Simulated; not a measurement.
# SrFe₂As₂: which moments are parallel?

SrFe₂As₂ (space group Fmmm, No. 69). Collinear spins, PBEsol. Red arrows stand for moments up, blue ones for moments down; the arrows' direction in space is only a way to draw them. Other atoms are drawn small. Thin lines mark a cell that repeats in the calculation.

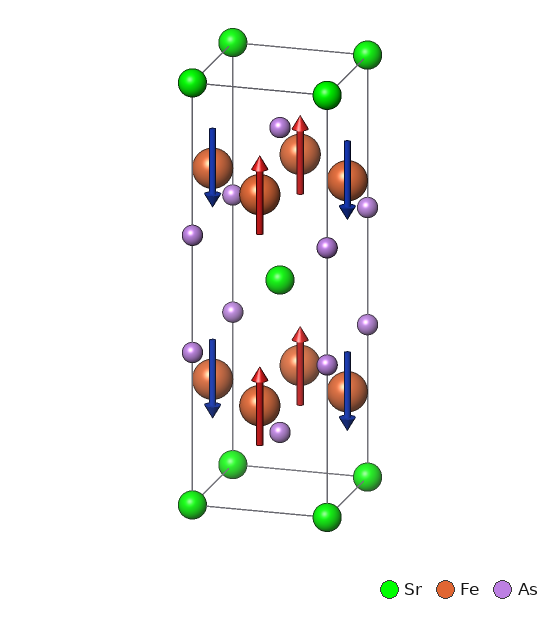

The Fe atoms carry 1.63 μB each, as the program attributes them to the atoms. Counted once each, as many moments point up as down, so the order is antiferromagnetic; the picture shows some atoms more than once. Seen from any one Fe atom, both Fe at 2.76 Å are antiparallel; both Fe at 2.79 Å are antiparallel; all four Fe at 3.92 Å are parallel. One run doesn't tell whether another order has a lower energy.

Cost of the run (SCF, PBEsol, spin-polarised, SrFe2As2, 10 atoms, k-mesh 5×10×10, cutoff 420 eV): 47 s of wall time on 4 threads of Arm Neoverse V1, shared host.
